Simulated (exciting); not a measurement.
# X-ray absorption near the S L₂,₃ edge of ZnS, electron and core hole interacting

ZnS, cubic, space group F4̄3m (No. 216); a = 5.404 Å. The absorbing S atom has four Zn at 2.34 Å as nearest neighbours. The all-electron program exciting solved the Bethe–Salpeter equation for the S L₂,₃ edge on LDA bands, with 16 empty bands on 4 × 4 × 4 k-points and a Lorentzian half width of 0.45 eV. The legend names which part of the interaction between the excited electron and the core hole is kept.

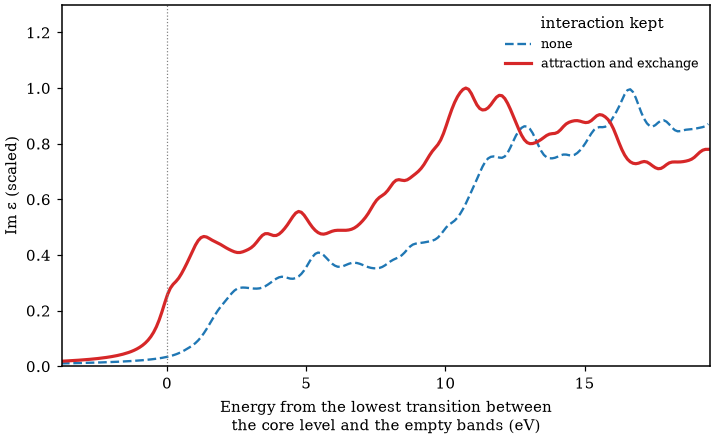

In the range drawn the curve without any interaction is highest at 16.6 eV, the one with the full interaction at 10.7 and 12.0 eV. Of the absorption drawn, the part below 3 eV rises from 5 to 11 %: the attraction between the electron and the hole moves weight down. The first bright line lies within 0.1 eV of the plot's zero. On 64 k-points such energies aren't converged. Leaving out the exchange part of the interaction changes the curve by at most 6 % of its height. With 64 k-points the small features at higher energy aren't all real. Absolute edge energies aren't given, since Kohn–Sham levels miss them by far.

Values given without a source come from calculations.

Wall times in the study that this comes from, which may hold more runs than are used here (exciting, LDA, LAPW, ZnS, 2 atoms), on shared hosts:

| run | k-mesh | empty bands | hardware | runs | wall time |
| --- | --- | --- | --- | --- | --- |
| SCF | 5×5×5 | – | 2 MPI ranks of Arm Neoverse V1 | 2 | 12 to 14 s each |
| core-level BSE | 4×4×4 | 16 | 2 MPI ranks of Arm Neoverse V1 | 1 | 17 min |
| independent-particle core spectrum, from stored matrix elements | 4×4×4 | 16 | 2 threads of Arm Neoverse V1 | 1 | 1.5 s |
| core-level BSE without exchange, from stored matrix elements | 4×4×4 | 16 | 2 threads of Arm Neoverse V1 | 1 | 3 min |

Each time is that of one step. Some steps read the files of earlier runs, which need not all be listed here.
